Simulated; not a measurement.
# ThSO (P4/nmm): G0W0 on DFT+U starts

How do the start's gap and the G0W0 gap of ThSO (P4/nmm) follow the U on Th f?

Calculated with an electronic-structure code; G0W0 on a series of starts, plane waves, PAW.

## 1. The starting structure

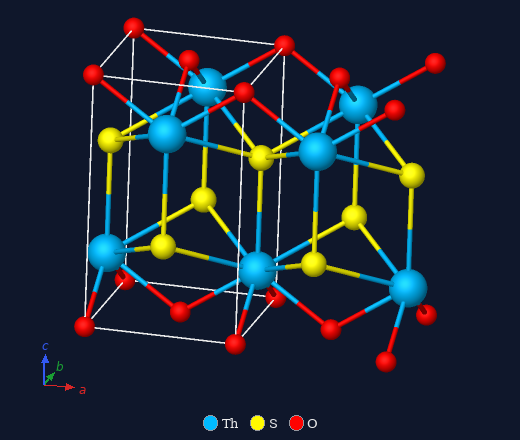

The cell as given, slightly off an axis (thorium blue, sulfur yellow, oxygen red). 2×1×1 cells are drawn. Some periodic images of atoms are drawn too.

The cell and positions come from the Crystallography Open Database and are kept as given unless a step says otherwise. Spin-orbit coupling is left out unless a step names it. The default PAW set here is soft_2. Its files were made with PBE.

## 2. Start LDA

Now the one-shot GW correction: screening in the RPA, then the self-energy of the levels asked for.

This step: G0W0 on LDA, plane waves, PAW.

Contents of input.yaml:

```yaml
crystal:
  lattice:
    - [3.963, 0.0, 0.0]
    - [0.0, 3.963, 0.0]
    - [0.0, 0.0, 6.746]
  atoms:
    - { symbol: Th, position: [0.0, 0.5, 0.2] }
    - { symbol: Th, position: [0.5, 0.0, 0.8] }
    - { symbol: S, position: [0.0, 0.5, 0.647] }
    - { symbol: S, position: [0.5, 0.0, 0.353] }
    - { symbol: O, position: [0.0, 0.0, 0.0] }
    - { symbol: O, position: [0.5, 0.5, 0.0] }
kpoints:
  mp_grid: { grid: [4, 4, 2] }
hamiltonian:
  xc: lda
scf:
  occupations: { method: fixed }
gw:
  n_empty_bands: 441
  ecut_chi: 150
  qp_bands: [v2, c2]
  qp_kpoints: band_edges
  screening: { model: contour_deformation }
```

Started as:

```
$ dft run input.yaml --threads 3 --pin off --max-ram 64512MiB --backend cuda --events-out ev --progress --plain --runs-dir out --devices 1 --max-vram 24GiB  # rebuilt from the run's record
```

Numbers of over 12 decimals in the logs are rounded to 6 here.

Log:

```text
GPUs: using 1 of 1 available (devices: 1).
Engine: dft, x86_64-unknown-linux-gnu
Pseudopotentials: kind: paw
Pseudopotential: Th, paw, valence charge 12, recommended cutoff 420 eV (normal), Th.paw
Pseudopotential: S, paw, valence charge 6, recommended cutoff 420 eV (normal), S.paw
Pseudopotential: O, paw, valence charge 6, recommended cutoff 420 eV (normal), O.paw
Functional definition: SPW92
  exchange = slater_x
  correlation = pw_c
device memory: the entry about to start is reckoned to put 0.9 GiB on a device that reports 55.7 GiB free (of which the cap on the GPU budget leaves the run 24.0 GiB)
GPU FFT provider: cuFFT
GPU libraries: cuBLAS 13.8.2, cuFFT 12.4.0, cuSOLVER 12.3.4
Crystal: 6 atoms, lattice volume = 105.948 Å³
Basis set: ecut = 420 eV, 2079 PW (Γ)
Bands: 30, of which v1, the nominal top of the filled ones, is band 24 counted from 1 (23 counted from 0)
Symmetry: 16 space group operations
Space group: P4/nmm (ITA 129), of the structure as read, at distance tolerance 4.7e-5 Å
k-points: 12 of 32
Non-local potential: Th, projectors of the file, l = 0: 3, l = 1: 2, l = 2: 2, l = 3: 3
Non-local potential: S, projectors of the file, l = 0: 2, l = 1: 2, l = 2: 2
Non-local potential: O, projectors of the file, l = 0: 2, l = 1: 2, l = 2: 1
PAW form: soft (Blöchl's): semilocal exchange-correlation on the pseudo side does not see the compensation charge
PAW frozen core: Th, regenerated for the run's functional, and the local potential with it (the file was generated under x = pbe(κ = 0.804, μ = 0.219515), c = pbe(β = 0.066725))
PAW frozen core: S, regenerated for the run's functional, and the local potential with it (the file was generated under x = pbe(κ = 0.804, μ = 0.219515), c = pbe(β = 0.066725))
PAW frozen core: O, regenerated for the run's functional, and the local potential with it (the file was generated under x = pbe(κ = 0.804, μ = 0.219515), c = pbe(β = 0.066725))
PAW one-centre angular grid: Th, 590 points (default); XC on 64 Gauss nodes
PAW one-centre angular grid: S, 110 points (default); XC on 64 Gauss nodes
PAW one-centre angular grid: O, 110 points (default); XC on 64 Gauss nodes
Initial density: superposition of atomic densities (neutral atoms: chi_scale 0, normalization atom), corrected by the library's trained network
Initial wavefunctions: pseudopotential atomic-orbital guess
GPU buffer pool allocated for 34992 grid points (all kernels)
GPU transforms: local potential and band sums: pruned to the plane-wave sphere, on 27×27×45
Functional: x = slater, c = lda
SCF iter   1: F=—  HF=-28608.148842 eV  |F-HF|=—  |Δ(HF+E_count)|=         —  Δρ=1.10e-2  dr2=1.17e-1  ethr=1.77e-3  ⟨swp⟩=4.3  Hψ=1445  notcnv=0  defer=30
preconditioner: auto → Resta (q_TF=auto, 2.391 Å⁻¹)  ε∞=5.2  [insulator: Δε(μ)=0.733 eV  Ē_g=11.682 eV  n_scr=20 (ndim 8)  ℏωp=23.9 eV  f_vac=0.000  ε∞_Penn≈5.2]
SCF iter   2: F=—  HF=-28608.127819 eV  |F-HF|=—  |Δ(HF+E_count)|=   2.10e-2  Δρ=4.60e-3  dr2=1.46e-2  ethr=2.44e-4  ⟨swp⟩=2.9  Hψ=736  notcnv=0  defer=46
SCF iter   3: F=—  HF=-28608.125865 eV  |F-HF|=—  |Δ(HF+E_count)|=   1.95e-3  Δρ=2.18e-3  dr2=2.71e-3  ethr=3.03e-5  ⟨swp⟩=2.1  Hψ=579  notcnv=0  defer=47
SCF iter   4: F=—  HF=-28608.125776 eV  |F-HF|=—  |Δ(HF+E_count)|=   8.92e-5  Δρ=7.85e-4  dr2=4.88e-4  ethr=5.64e-6  ⟨swp⟩=1.9  Hψ=456  notcnv=0  defer=48
SCF iter   5: F=—  HF=-28608.125740 eV  |F-HF|=—  |Δ(HF+E_count)|=   3.57e-5  Δρ=1.28e-4  dr2=1.45e-5  ethr=1.02e-6  ⟨swp⟩=2.2  Hψ=456  notcnv=0  defer=41
SCF iter   6: F=—  HF=-28608.125740 eV  |F-HF|=—  |Δ(HF+E_count)|=   3.04e-7  Δρ=1.46e-5  dr2=2.88e-7  ethr=3.02e-8  ⟨swp⟩=2.4  Hψ=529  notcnv=0  defer=33
SCF iter   7: F=-28608.125740 eV  HF=-28608.125740 eV  |F-HF|=2.63e-9  |Δ(HF+E_count)|=   1.23e-8  Δρ=2.35e-6  dr2=8.42e-9  ethr=2.08e-10  ⟨swp⟩=9.4  Hψ=1431  notcnv=0
SCF 1 converged in 7 iterations: F = -28608.125740 eV  dr2 = 8.42e-9
[...]
E_local      = -1763.901543  (includes V_loc(G=0)·N_el)
  E_nonlocal   = 479.896755
  E_hartree    = 607.845872
  E_xc         = -1115.484626
  E_vxc        = -726.420449  (∫ρ·V_xc dr)
  E_paw        = -24811.430160  (= ΣΔE_a)
  E_vpaw       = -181.936486  (= ΣTr[D̂ρ^β])
  E_aug_tail   = 0.004971  (compensation charges beyond the density's cutoff)
  E_ewald      = -3027.134862
  E_core_change = 0.981996  (= ΣΔE_core)
  E_smearing   = -0.000000  (= −TS)
  E_closure    = 0.000000  (closes the sum)
  Σ components = -28608.125740   (vs F -28608.125740, Δ=0.00e0)
--- Band table (eV; the first three rows and the last of 12) ---
  k-point 0: bands = [... 20 lower, 10.2701, 12.0279, 12.0279, 12.2060, 13.0370, 14.4437, 15.0766, 15.2849, ... 2 higher]
  k-point 1: bands = [... 20 lower, 10.9200, 10.9200, 11.4356, 11.4356, 13.7199, 13.7746, 15.1221, 15.3400, ... 2 higher]
  k-point 2: bands = [... 20 lower, 10.0725, 10.5299, 11.1406, 11.5991, 14.1513, 14.8089, 15.3036, 15.3954, ... 2 higher]
  k-point 11: bands = [... 20 lower, 11.0112, 11.0112, 11.0784, 11.0784, 15.1252, 15.1252, 15.1773, 15.1773, ... 2 higher]
--- G₀W₀: contour deformation, 7 samples at zero and on the imaginary axis and 1 off it, 32 q-points, 441 empty bands' worth ---
  eigenvalues of the whole cell's RPA ε∞ on this k-mesh (on a slab, of 1 + 4πα/V) = 6.9435, 7.6511, 7.6511; static W/v taken at q = 0 is 0.135609
  bands read: the sum over 465 bands ends inside a degenerate multiplet in 6 slots, whose members it reads at an even weight; the widest, k=4: bands 465 to 466 (counted from 1) at 1/2 each
  gw.qp_kpoints: band_edges: 6 of 12 stored k-points solved, in 2 passes; an edge of the gap read off the rows below is read off those points alone
    valence top: of the k-points left out ik 6 came nearest to being solved in a further pass, in band 24 (counted from 1, as in the quasiparticle table): it holds the edge there only if its correction is more favourable than any solved in that band by at least 0.657 eV; those differ by 0.165 eV
    conduction bottom: of the k-points left out ik 6 came nearest to being solved in a further pass, in band 25 (counted from 1, as in the quasiparticle table): it holds the edge there only if its correction is more favourable than any solved in that band by at least 1.636 eV; those differ by 1.423 eV
  `?` marks the rows in doubt; gw_qp.tsv's column doubts and the gw_qp event give each row's grounds
    ik  band        ε_KS         Σx   Σc(E_QP)       V_xc       Z   E_QP_lin       E_QP  E_QP is
     0    23     12.0279   -19.8315     2.0432   -17.3534  0.7688    11.5910    11.5931  root
     0    24     12.2060   -19.8718     2.2057   -17.1782  0.7671    11.7155    11.7182  root
     0    25     13.0370    -8.5007    -4.6982   -14.0196  0.7975    13.8656    13.8578  root
     0    26     14.4437   -12.5006    -6.2295   -20.3925  0.7630    16.1631    16.1061  root
     1    23     11.4356   -18.3675     1.6626   -16.2948  0.7687    11.0235    11.0255  root
     1    24     11.4356   -18.3675     1.6626   -16.2948  0.7687    11.0235    11.0255  root
     1    25     13.7199   -10.8795    -5.2983   -17.4931  0.7802    15.0607    15.0351  root
     1    26     13.7746    -9.4222    -5.2492   -15.6849  0.7872    14.8026    14.7881  root
     2    23     11.1406   -19.2027     2.1480   -16.6259  0.7634    10.7095    10.7118  root
     2    24     11.5991   -19.0900     2.0738   -16.5689  0.7648    11.1493    11.1518  root
     2    25     14.1513   -11.0895    -5.6824   -18.1351  0.7752    15.5459    15.5144  root
     2    26     14.8089   -11.8188    -6.1664   -19.4935  0.7643    16.3642    16.3172  root
     3    23     11.2272   -19.8599     2.1600   -17.3837  0.7619    10.9099    10.9111  root
     3    24     11.7457   -19.8240     2.2133   -17.1771  0.7654    11.3099    11.3121  root
     3    25     14.4111   -11.0485    -5.6485   -18.0412  0.7747    15.7863    15.7553  root
     3    26     14.5342   -12.0923    -6.2386   -19.9240  0.7649    16.1789    16.1273  root
    10    23     10.9399   -18.1292     2.0641   -15.4900  0.7670    10.3602    10.3649  root
    10    24     10.9399   -18.1292     2.0641   -15.4900  0.7670    10.3602    10.3649  root
    10    25     14.9335   -14.6758    -7.5374   -24.4399  0.7474    17.2981    17.1603  root ?
    10    26     14.9335   -14.6758    -7.5374   -24.4399  0.7474    17.2981    17.1603  root ?
    11    23     11.0784   -20.5270     2.7032   -17.3524  0.7590    10.6040    10.6071  root
    11    24     11.0784   -20.5270     2.7032   -17.3524  0.7590    10.6040    10.6071  root
    11    25     15.1252   -15.1269    -7.6837   -25.0547  0.7422    17.5190    17.3693  root ?
    11    26     15.1252   -15.1269    -7.6837   -25.0547  0.7422    17.5190    17.3693  root ?
[key lines of the parts left out:]
SCF converged after 7 iterations
Free energy (F): -28608.125740 eV
Fermi energy:    12.206041 eV
```

The job ended after 10 s (1 × NVIDIA H100 80GB HBM3 (shared by 3 runs) with 3 threads of AMD EPYC 7R13 (Zen 3), shared host; peak memory 1.7 GiB).

In the SCF lines HF is the Harris–Foulkes energy and dr2 the Hartree energy of the density residual, in eV; the loop may stop once dr2 is under the threshold and the program's other checks hold. Hψ counts applications of the Hamiltonian.

Numbers from this step:

```
bands summed                                 : 465
RPA ε∞ on this mesh (eigenvalues)            : 6.944, 7.651, 7.651
plane waves in the screening matrix          : 433
q-points in the mesh                         : 32
G0W0 gap on the mesh                         : 2.140 eV
k of the valence top                         : 0, 0, 0
k of the conduction bottom                   : 0, 0, 0
starting gap on the mesh                     : 0.8310 eV
Z at the valence top                         : 0.7671
Z at the conduction bottom                   : 0.7975
least direct G0W0 gap on the computed points : 2.140 eV
```

The gap on the mesh goes from 0.83 eV to 2.14 eV, a correction of +1.31 eV. Between the two edge states, bare exchange in place of the xc potential would open the gap by 8.21 eV, and correlation takes back 6.90 eV.

## 3. Start LDA+U(Th-f,2)

A Hubbard term shifts the chosen shell in the start, and with it the screening and the orbitals.

This step: G0W0 on LDA+U, plane waves, PAW.

input.yaml: that of step 2 with these lines changed.

```diff
@@ -16,2 +16,3 @@
   xc: lda
+  hubbard: { sites: [{ species: Th, l: f, u_eff: 2.0 }] }
 scf:
```

Log:

```text
Th: projections on atomic orbitals take those of the free atom [Xe 4f14 5d10] 5f0 6s2 6p6 6d2 7s2, of charge +0.00 (hamiltonian.pseudopotentials.projection_atoms); the dataset's partial waves leave at most 9.8e-5 of an orbital's norm unspanned inside its sphere
S: projections on atomic orbitals take those of the free atom [Ne] 3s2 3p4, of charge +0.00 (hamiltonian.pseudopotentials.projection_atoms); the dataset's partial waves leave at most 1.6e-7 of an orbital's norm unspanned inside its sphere
O: projections on atomic orbitals take those of the free atom [He] 2s2 2p4, of charge +0.00 (hamiltonian.pseudopotentials.projection_atoms); the dataset's partial waves leave at most 1.9e-8 of an orbital's norm unspanned inside its sphere
GPUs: using 1 of 1 available (devices: 1).
[...]
GPU FFT provider: cuFFT
GPU libraries: cuBLAS 13.8.2, cuFFT 12.4.0, cuSOLVER 12.3.4
Crystal: 6 atoms, lattice volume = 105.948 Å³
Basis set: ecut = 420 eV, 2079 PW (Γ)
[...]
Occupation matrices written to <dir>
[...]
0    23     12.1312   -19.7990     2.0858   -17.2109  0.7726    11.6264    11.6289  root
     0    24     12.2839   -19.9073     2.2332   -17.1557  0.7708    11.7626    11.7655  root
     0    25     13.2205    -8.1797    -4.4710   -13.2250  0.8050    13.7978    13.7948  root
     0    26     14.8609   -12.0993    -5.8211   -19.1621  0.7733    16.1277    16.1026  root
     1    23     11.5889   -18.3623     1.7753   -16.0274  0.7731    11.0259    11.0293  root
     1    24     11.5889   -18.3623     1.7753   -16.0274  0.7731    11.0259    11.0293  root
     1    25     13.9550    -8.9522    -4.9383   -14.6217  0.7973    14.6924    14.6862  root
     1    26     14.0966   -10.5054    -4.9493   -16.3640  0.7884    15.0163    15.0060  root
[...]
11    23     11.1583   -20.5965     2.7382   -17.3427  0.7635    10.6392    10.6427  root
    11    24     11.1583   -20.5965     2.7382   -17.3427  0.7635    10.6392    10.6427  root
    11    25     15.7637   -14.7993    -7.2051   -23.7623  0.7554    17.5908    17.5216  root
    11    26     15.7637   -14.7993    -7.2051   -23.7623  0.7554    17.5908    17.5216  root
[key lines of the parts left out:]
SCF converged after 8 iterations
Free energy (F): -28606.897062 eV
Fermi energy:    12.283881 eV
```

Elapsed: 13 s, on 1 × NVIDIA H100 80GB HBM3 (shared by 3 runs) with 3 threads; peak memory 1.7 GiB.

This step gave:

```yaml
bands_summed: 465
rpa_eps_infinity_on_this_mesh_eigenvalues: 6.758, 7.347, 7.347
plane_waves_in_the_screening_matrix: 433
q_points_in_the_mesh: 32
g0w0_gap_on_the_mesh: 2.029 eV
k_of_the_valence_top: 0, 0, 0
k_of_the_conduction_bottom: 0, 0, 0
starting_gap_on_the_mesh: 0.9366 eV
z_at_the_valence_top: 0.7708
z_at_the_conduction_bottom: 0.8050
least_direct_g0w0_gap_on_the_computed_points: 2.029 eV
```

Against the run with 4×4×2 mesh, 441 empty bands, screening to 150 eV on LDA, the gap moves by −0.11 eV, while the start moved by +0.11 eV.

## 4. Start LDA+U(Th-f,8)

input.yaml: that of step 3 with these lines changed.

```diff
@@ -16,3 +16,3 @@
   xc: lda
-  hubbard: { sites: [{ species: Th, l: f, u_eff: 2.0 }] }
+  hubbard: { sites: [{ species: Th, l: f, u_eff: 8.0 }] }
 scf:
```

Log:

```text
[...]
GPUs: using 1 of 1 available (devices: 1).
[...]
GPU FFT provider: cuFFT
GPU libraries: cuBLAS 13.8.2, cuFFT 12.4.0, cuSOLVER 12.3.4
Crystal: 6 atoms, lattice volume = 105.948 Å³
Basis set: ecut = 420 eV, 2079 PW (Γ)
Bands: 30, of which v1, the nominal top of the filled ones, is band 24 counted from 1 (23 counted from 0)
Symmetry: 16 space group operations
[...]
k-points: 12 of 32
[...]
1    26     15.0927    -9.4684    -4.0853   -13.5871  0.8006    15.1261    15.1261  root
[...]
11    23     11.3252   -20.7634     2.8267   -17.3669  0.7677    10.7516    10.7554  root
    11    24     11.3252   -20.7634     2.8267   -17.3669  0.7677    10.7516    10.7554  root
    11    25     17.3758   -11.0667    -5.4728   -16.9197  0.7898    17.7578    17.7560  root
    11    26     17.3758   -11.0667    -5.4728   -16.9197  0.7898    17.7578    17.7560  root
[key lines of the parts left out:]
SCF converged after 8 iterations
Free energy (F): -28604.268930 eV
Fermi energy:    12.434986 eV
```

The job ended after 15 s (1 × NVIDIA H100 80GB HBM3 (shared by 3 runs) with 3 threads; peak memory 1.8 GiB; 22 s of CPU time).

Numbers from this step:

| Item | Value |
| --- | --- |
| bands summed | 465 |
| RPA ε∞ on this mesh (eigenvalues) | 6.733, 7.104, 7.104 |
| plane waves in the screening matrix | 433 |
| G0W0 gap on the mesh | 1.977 eV |
| k of the valence top | 0, 0, 0 |
| k of the conduction bottom | 0, 0, 0 |
| starting gap on the mesh | 1.183 eV |
| least direct G0W0 gap on the computed points | 1.977 eV |

Against the run with 4×4×2 mesh, 441 empty bands, screening to 150 eV on LDA+U(Th-f,2), the gap moves by −0.05 eV, while the start moved by +0.25 eV.

## 5. Start LDA+U(Th-f,10)

input.yaml: that of step 4 with these lines changed.

```diff
@@ -16,3 +16,3 @@
   xc: lda
-  hubbard: { sites: [{ species: Th, l: f, u_eff: 8.0 }] }
+  hubbard: { sites: [{ species: Th, l: f, u_eff: 10.0 }] }
 scf:
```

Log:

```text
[...]
GPUs: using 1 of 1 available (devices: 1).
[...]
GPU FFT provider: cuFFT
GPU libraries: cuBLAS 13.8.2, cuFFT 12.4.0, cuSOLVER 12.3.4
Crystal: 6 atoms, lattice volume = 105.948 Å³
Basis set: ecut = 420 eV, 2079 PW (Γ)
Bands: 30, of which v1, the nominal top of the filled ones, is band 24 counted from 1 (23 counted from 0)
Symmetry: 16 space group operations
[...]
k-points: 12 of 32
[...]
1    26     15.3311    -9.3104    -3.9198   -13.1705  0.8015    15.2715    15.2714  root
[...]
11    23     11.3602   -20.8032     2.8489   -17.3823  0.7677    10.7842    10.7882  root
    11    24     11.3602   -20.8032     2.8489   -17.3823  0.7677    10.7842    10.7882  root
    11    25     17.5852   -10.3434    -5.1853   -15.9319  0.7944    17.9904    17.9883  root
    11    26     17.5852   -10.3434    -5.1853   -15.9319  0.7944    17.9904    17.9883  root
[key lines of the parts left out:]
SCF converged after 8 iterations
Free energy (F): -28603.658512 eV
Fermi energy:    12.464114 eV
```

The job ended after 13 s (1 × NVIDIA H100 80GB HBM3 (shared by 3 runs) with 3 threads; peak memory 1.7 GiB; 22 s of CPU time).

This step gave:

* bands summed: 465
* RPA ε∞ on this mesh (eigenvalues): 6.790, 7.125, 7.125
* plane waves in the screening matrix: 433
* G0W0 gap on the mesh: 2.019 eV
* k of the valence top: 0, 0, 0
* k of the conduction bottom: 0, 0, 0
* starting gap on the mesh: 1.238 eV
* least direct G0W0 gap on the computed points: 2.019 eV

Against the run with 4×4×2 mesh, 441 empty bands, screening to 150 eV on LDA+U(Th-f,8), the gap moves by +0.04 eV, while the start moved by +0.06 eV.

## 6. The series

All with 4×4×2 mesh, 441 empty bands, screening to 150 eV. Times are wall times on 1 × NVIDIA H100 80GB HBM3 (shared by 3 runs) with 3 threads of AMD EPYC 7R13 (Zen 3), shared host, good to a factor of about two.

| U on Th f (eV) | starting gap (eV) | G0W0 gap (eV) | shift (eV) | mean RPA ε∞ | time |
| --- | --- | --- | --- | --- | --- |
| 0 | 0.83 | 2.14 | +1.31 | 7.42 | 10 s |
| 2 | 0.94 | 2.03 | +1.09 | 7.15 | 13 s |
| 8 | 1.18 | 1.98 | +0.79 | 6.98 | 15 s |
| 10 | 1.24 | 2.02 | +0.78 | 7.01 | 13 s |

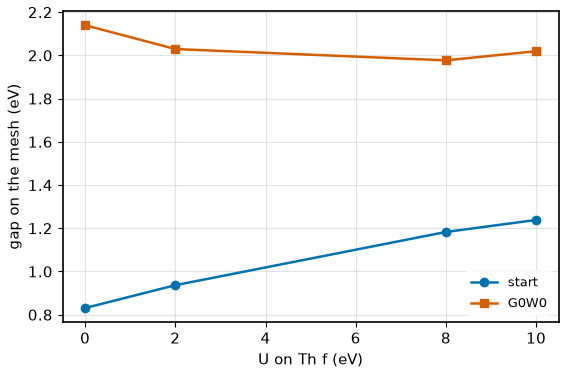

Starting and G0W0 gaps against the U on Th f.

## 7. Outcome

```yaml
lda: start 0.83 eV, G0W0 2.14 eV
lda_u_th_f_2: start 0.94 eV, G0W0 2.03 eV
lda_u_th_f_8: start 1.18 eV, G0W0 1.98 eV
lda_u_th_f_10: start 1.24 eV, G0W0 2.02 eV
known_limits: not at the basis limit; f levels unsure; no spin-orbit coupling; coarse k mesh
```

What this shows: From 0 to 10 eV the starting gap changes by +0.41 eV and the G0W0 gap by −0.12 eV, while the mean ε∞ goes from 7.42 to 7.01. The correction stays positive over the whole series, so no start here reproduces itself. Bands and cutoff are finite, so the gap is not at the basis limit. The miss can reach some tenths of an eV and take either sign; the mesh is an error of its own. The 4×4×2 mesh is coarse for this cell (its supercell is 13 Å along the shortest edge). The RPA ε∞ on it, from the LDA start, is 6.94 and 7.65; such meshes misread the long-range screening, most where the gap is narrow. The compound holds f electrons or empty f levels, where one-shot G0W0 is unsure. The many-body steps are scalar-relativistic: spin-orbit coupling is not in them.

[Paths, hosts, dates, memory and timing lines, banners, echoed tables and standing remarks are left out of the program output.]

[Logs are printed without paths, hosts, clocks, repeated set-up lines and the standing remarks that a program may print on its own settings, such as how far it seeks lower states.]

[Runs of the session that timed out or met a known fault of the program may be left out.]

[Cells called generated may have been cut or substituted from an entry of the Crystallography Open Database or the Materials Project.]

[Hosts, paths, dates, database ids (printed as entryN), source tags and the programs' standing remarks are cut or masked in the printed files.]
